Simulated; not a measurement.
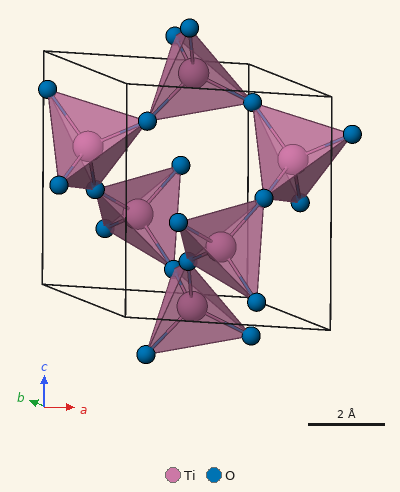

*The structure (polyhedral view of the cell of the calculation, seen slightly off an axis; polyhedra are completed across the faces of the cell). An atom can appear more than once, as a periodic image.*

# Single-point calculation, with input and output: TiO2

The run: single-point calculation of TiO2 (P1, 9 atoms in the cell). Method and program: DFT r2SCAN, scalar-relativistic, plane waves, PAW, no spin polarisation.

The structure derives from an entry of the Crystallography Open Database. It belongs to a series of runs on one base structure; here: all atoms moved at random, sigma 0.05 A a component, cell strained at random, sigma 0.03. Figures and captions count atoms from 1; the log counts them from 0 in places.

**Input**
```yaml
crystal:
  lattice:
    - [5.45287157, -0.0720351137, -0.0968675772]
    - [-2.7888200235, 4.9208424203, -0.0437773801]
    - [-0.1055448758, -0.1160143232, 6.251300734]
  atoms:
    - { symbol: Ti, position: [0.4634442139, -0.0011458236, 0.3269818639] }
    - { symbol: Ti, position: [0.0064906592, 0.4775102858, 0.6651837375] }
    - { symbol: Ti, position: [0.5383478203, 0.5242848868, 0.0024253153] }
    - { symbol: O, position: [0.4198808078, 0.2851325579, 0.2224783527] }
    - { symbol: O, position: [0.7324646602, 0.1493769298, 0.5296249783] }
    - { symbol: O, position: [0.8415925911, 0.5607580477, 0.8880730475] }
    - { symbol: O, position: [0.2761677825, 0.4306152787, 0.7946535498] }
    - { symbol: O, position: [0.1473834463, 0.7342005624, 0.4517148187] }
    - { symbol: O, position: [0.5742280188, 0.8392672745, 0.1188643364] }
basis:
  ecutwfc: 500
kpoints:
  mp_grid: { grid: [6, 6, 4] }
hamiltonian:
  xc: r2scan
scf:
  occupations: { method: gaussian, width: 0.05 }
output:
  forces: true
  stress: true
  eigenvalues: true
```

Command:
```bash
dft run input.yaml --threads 2 --pin off --max-ram 5120MiB --backend cpu --events-out ev --progress --plain --runs-dir out
```

**What the program printed**
```
Engine: dft, x86_64-unknown-linux-gnu
Pseudopotentials: kind: paw
Pseudopotential: Ti, paw, valence charge 12, recommended cutoff 500 eV (meta_gga), Ti.paw
Pseudopotential: O, paw, valence charge 6, recommended cutoff 500 eV (meta_gga), O.paw
Functional definition: r2SCAN
  parameter k0 = 0.174
  parameter k1 = 0.065
  parameter a1 = 4.9479
  exchange = r2scan_x(k0 = k0, k1 = k1, a1 = a1)
  correlation = r2scan_c
Crystal: 9 atoms, lattice volume = 166.374 Å³
Basis set: ecut = 500 eV, 4209 PW (Γ), exchange–correlation on 160×180×192 points (64 copies of the dense FFT grid, shifted against one another)
Bands: 45, of which v1, the nominal top of the filled ones, is band 36 counted from 1 (35 counted from 0)
Symmetry: 1 space group operations
Space group: P1 (ITA 1), of the structure as read, at distance tolerance 5.5e-5 Å
k-points: 76 of 144 (time reversal used)
Non-local potential: Ti, projectors of the file, l = 0: 3, l = 1: 2, l = 2: 3, l = 3: 1
Non-local potential: O, projectors of the file, l = 0: 2, l = 1: 2, l = 2: 1
PAW form: soft (Blöchl's): semilocal exchange-correlation on the pseudo side does not see the compensation charge
PAW frozen core: Ti, regenerated for the run's functional (the file was generated under x = pbe(κ = 0.804, μ = 0.2195149727645171), c = pbe(β = 0.06672455060314922))
PAW frozen core: O, regenerated for the run's functional (the file was generated under x = pbe(κ = 0.804, μ = 0.2195149727645171), c = pbe(β = 0.06672455060314922))
PAW one-centre angular grid: Ti, 590 points (default); XC on 160 Gauss nodes
PAW one-centre angular grid: O, 302 points (default); XC on 160 Gauss nodes
Initial density: superposition of atomic densities (neutral atoms: chi_scale 0, normalization atom), corrected by the library's trained network
Initial wavefunctions: pseudopotential atomic-orbital guess
Functional: x = r2scan, c = r2scan; τ floored in thin density (d = 2e-4 eV/Å³)
SCF iter   1: F=—  HF=-10937.371840 eV  |F-HF|=—  |Δ(HF+E_count)|=         —  Δρ=1.97e-2  dr2=7.52e-1  dr2_τ=5.79e-1  ethr=1.77e-3  ⟨swp⟩=5.0  Hψ=13374  notcnv=0
preconditioner: auto → Resta (q_TF=auto, 2.373 Å⁻¹)  ε∞=4.3  [insulator: Δε(μ)=4.153 eV  Ē_g=11.000 eV  σ=0.050 eV  W_gap=1.00  n_scr=32 (ndim 8)  ℏωp=19.9 eV  f_vac=0.303  D(μ)=0.00/eV (n_scr^D=0)  ε∞_Penn≈4.3]
SCF iter   2: F=—  HF=-10937.390474 eV  |F-HF|=—  |Δ(HF+E_count)|=   1.86e-2  Δρ=1.25e-2  dr2=1.73e-1  dr2_τ=5.56e-2  ethr=1.04e-3  ⟨swp⟩=3.5  Hψ=7094  notcnv=0  defer=227
SCF iter   3: F=—  HF=-10937.362275 eV  |F-HF|=—  |Δ(HF+E_count)|=   2.82e-2  Δρ=3.11e-3  dr2=8.99e-3  dr2_τ=8.66e-4  ethr=2.40e-4  ⟨swp⟩=2.1  Hψ=5028  notcnv=0  defer=151
automatic band count: iteration 3 solves 44 bands in place of 45: the levels show a gap, and the empty bands left out lie too high to hold charge; the band table lists the bands solved (type scf.n_extra_bands for more)
SCF iter   4: F=—  HF=-10937.362751 eV  |F-HF|=—  |Δ(HF+E_count)|=   4.76e-4  Δρ=9.51e-4  dr2=1.32e-3  dr2_τ=1.80e-4  ethr=1.25e-5  ⟨swp⟩=2.0  Hψ=5018  notcnv=0  defer=151
SCF iter   5: F=—  HF=-10937.362768 eV  |F-HF|=—  |Δ(HF+E_count)|=   1.66e-5  Δρ=4.19e-4  dr2=2.87e-4  dr2_τ=4.10e-5  ethr=1.83e-6  ⟨swp⟩=2.0  Hψ=5050  notcnv=0  defer=151
SCF iter   6: F=—  HF=-10937.362765 eV  |F-HF|=—  |Δ(HF+E_count)|=   3.03e-6  Δρ=1.21e-4  dr2=2.99e-5  dr2_τ=2.39e-6  ethr=3.99e-7  ⟨swp⟩=2.0  Hψ=4561  notcnv=0  defer=151
SCF iter   7: F=—  HF=-10937.362913 eV  |F-HF|=—  |Δ(HF+E_count)|=   1.48e-4  Δρ=5.47e-5  dr2=5.31e-6  dr2_τ=6.91e-7  ethr=4.16e-8  ⟨swp⟩=2.0  Hψ=4862  notcnv=0  defer=151
SCF iter   8: F=—  HF=-10937.362915 eV  |F-HF|=—  |Δ(HF+E_count)|=   2.32e-6  Δρ=2.75e-5  dr2=1.63e-6  dr2_τ=8.99e-8  ethr=7.37e-9  ⟨swp⟩=2.0  Hψ=4910  notcnv=0  defer=151
SCF iter   9: F=—  HF=-10937.362915 eV  |F-HF|=—  |Δ(HF+E_count)|=   5.43e-7  Δρ=1.39e-5  dr2=4.91e-7  dr2_τ=3.43e-8  ethr=2.26e-9  ⟨swp⟩=2.0  Hψ=4469  notcnv=0  defer=151
SCF iter  10: F=-10937.362915 eV  HF=-10937.362915 eV  |F-HF|=4.29e-8  |Δ(HF+E_count)|=   5.13e-8  Δρ=4.53e-6  dr2=6.21e-8  dr2_τ=3.67e-9  ethr=1.39e-10  ⟨swp⟩=7.8  Hψ=14253  notcnv=0
SCF 1 converged in 10 iterations: F = -10937.362915 eV  dr2 = 6.21e-8
  greatest PAW one-centre occupation: 1.000 electrons in one spin orbital (limit 2), on the Ti atom at site 2 (counted from 0), in its partial waves of l = 1
```

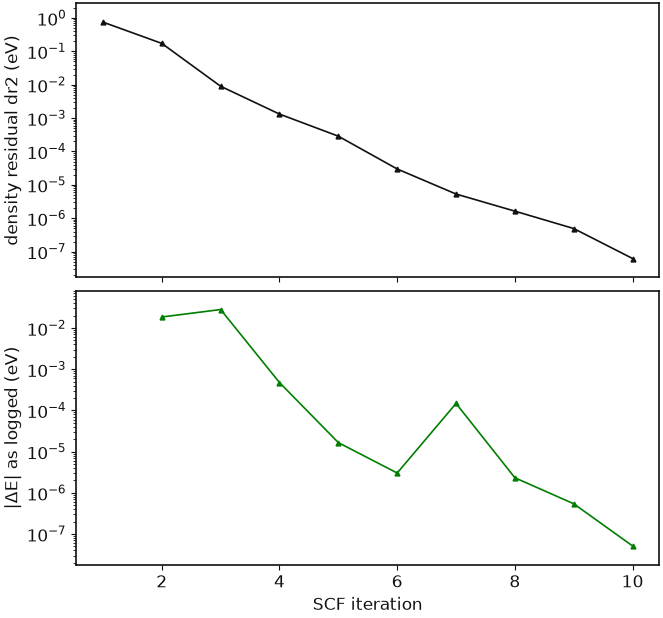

*Convergence of the self-consistent field: density residual dr2 and size of the energy change against the SCF iteration.*

The residual falls at every step.

```
SCF converged after 10 iterations
Free energy (F): -10937.362915 eV
Harris-Foulkes:  -10937.362915 eV  (|F-HF|=4.29e-8)
Internal energy: -10937.362915 eV  (E = F + TS)
E sigma→0 (E₀):  -10937.362915 eV
Fermi energy:    2.944674 eV
--- Per-component energies (eV) ---
  E_band       = -1127.447743
  E_kinetic    = 1871.223430
  E_local      = -7761.039060  (includes V_loc(G=0)·N_el)
  E_nonlocal   = 292.092376
  E_hartree    = 3093.174520
  E_xc         = -718.366837
  E_vxc        = -1035.450478  (∫ρ·V_xc dr)
  E_paw        = -4124.065055  (= ΣΔE_a)
  E_vpaw       = -752.092484  (= ΣTr[D̂ρ^β])
  E_aug_tail   = 0.006274  (compensation charges beyond the density's cutoff)
  E_vtau       = 71.459131  (kinetic-family band-sum trace: ∫τ·v_τ [+ j·A + Jᵃ·Aᵃ] dr)
  E_ewald      = -3589.436545
  E_core_change = -0.952017  (= ΣΔE_core)
  E_smearing   = -0.000000  (= −TS)
  E_closure    = 0.000000  (closes the sum)
  Σ components = -10937.362915   (vs F -10937.362915, Δ=0.00e0)
--- Forces (eV/Å), atoms counted from 1 ---
  atom   1  Ti    -0.79277728    -0.16319894    -1.61006105
  atom   2  Ti    -0.65868040     0.07479512    -0.75108006
  atom   3  Ti    -1.06422854     0.44757838     2.82239666
  atom   4  O      0.71387564    -0.88154785    -0.24265167
  atom   5  O      1.01118955     1.25663153     1.33087809
  atom   6  O      2.19741480     0.16497624    -1.54675428
  atom   7  O     -1.11954139    -0.58862800    -1.47454202
  atom   8  O      0.03165685    -0.66565032     1.01619232
  atom   9  O     -0.31889948     0.35501690     0.45574322
  max |Σ_I F_I| component: 1.21e-4 eV/Å
--- Stress (GPa, compression-positive) ---
        2.236632       2.598360       2.425175
        2.598361      -4.287585       2.037800
        2.425178       2.037806      -2.446238
  P = ⅓ Tr σ = -1.4991 GPa (-14.991 kbar)
--- Band table (eV; the first three rows and the last of 76) ---
  k-point 0: bands = ["-56.9861", "-56.4387", "-56.2257", "-32.3242", "-32.2478", "-32.2073", "-31.8474", "-31.7180", "-31.6914", "-31.6720", "-31.5886", "-31.4692", "-16.1805", "-15.7411", "-15.6549", "-15.4249", "-15.2478", "-15.0503", "-2.2694", "-2.0828", "-1.9817", "-1.8031", "-1.6732", "-1.5109", "-1.4572", "-1.3320", "-1.2270", "-0.4840", "-0.3520", "-0.0979", "-0.0401", "0.1955", "0.4019", "0.5214", "0.6521", "0.9601", "4.8866", "5.3032", "5.5223", "5.8226", "5.9514", "6.1428", "6.4489", "6.5721"]
  k-point 1: bands = ["-56.9861", "-56.4387", "-56.2257", "-32.3241", "-32.2479", "-32.2074", "-31.8471", "-31.7169", "-31.6924", "-31.6710", "-31.5899", "-31.4692", "-16.1472", "-15.7844", "-15.6564", "-15.4412", "-15.2205", "-15.0502", "-2.2638", "-2.0994", "-1.9961", "-1.8068", "-1.7009", "-1.5014", "-1.4143", "-1.2913", "-1.0956", "-0.5941", "-0.4588", "-0.2558", "-0.1678", "0.1706", "0.4097", "0.7361", "0.8145", "1.0328", "4.9883", "5.0075", "5.4655", "5.6624", "5.8416", "6.1031", "6.4564", "6.8357"]
  k-point 2: bands = ["-56.9861", "-56.4387", "-56.2257", "-32.3240", "-32.2481", "-32.2075", "-31.8469", "-31.7156", "-31.6934", "-31.6702", "-31.5912", "-31.4691", "-16.1039", "-15.8387", "-15.6571", "-15.4518", "-15.1986", "-15.0501", "-2.2572", "-2.1145", "-2.0119", "-1.8105", "-1.7254", "-1.5169", "-1.3094", "-1.1758", "-1.0498", "-0.7423", "-0.5368", "-0.4490", "-0.1591", "0.1460", "0.3782", "0.8653", "0.9840", "1.1081", "4.7812", "5.1382", "5.3776", "5.5480", "5.7018", "5.8960", "6.7538", "7.0304"]
  k-point 75: bands = ["-56.9860", "-56.4387", "-56.2258", "-32.3217", "-32.2485", "-32.2095", "-31.8483", "-31.7216", "-31.6881", "-31.6806", "-31.5675", "-31.4813", "-15.9931", "-15.8822", "-15.6799", "-15.4351", "-15.1790", "-15.1232", "-2.1992", "-2.0946", "-2.0324", "-1.8184", "-1.5788", "-1.4233", "-1.3223", "-1.2265", "-1.0520", "-0.8785", "-0.7005", "-0.5141", "-0.1592", "0.2510", "0.4461", "0.5984", "0.6775", "0.8097", "5.2081", "5.3397", "5.8125", "6.0506", "6.3070", "6.3519", "6.6038", "6.6796"]
```

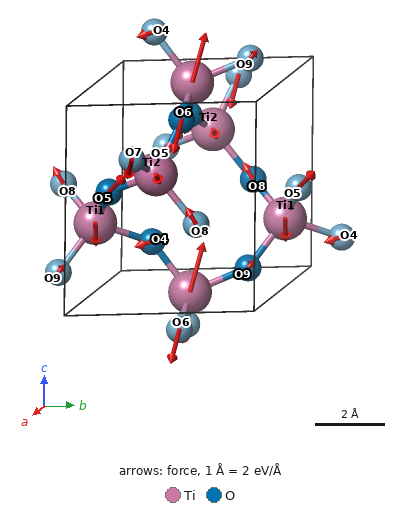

*Forces on the atoms as red arrows (ball-and-stick view of the cell of the calculation, seen slightly off an axis; neighbours outside the cell are drawn fainter; atoms are numbered from 1 in the order of the input).*

The largest act on Ti3 (3.05 eV/Å); O6 (2.69 eV/Å); O5 (2.09 eV/Å); O7 (1.94 eV/Å), among others. The geometry is not a stationary point of this energy.

**Summary**

- outcome: converged
- space group (tolerance 0.01 Å): P1 (1)
- electrons treated: 72
- free energy: −10937.3629 eV
- Fermi energy: 2.945 eV
- gap on the k-point mesh: 3.67 eV
- pressure: −1.50 GPa
- largest force (length of the vector): 3.049 eV/Å
- hardware: 2 threads of Intel Xeon (Granite Rapids), 32 GiB of memory available, shared host
- wall time: 22 s (CPU time 44 s)
- peak memory: 1 GiB
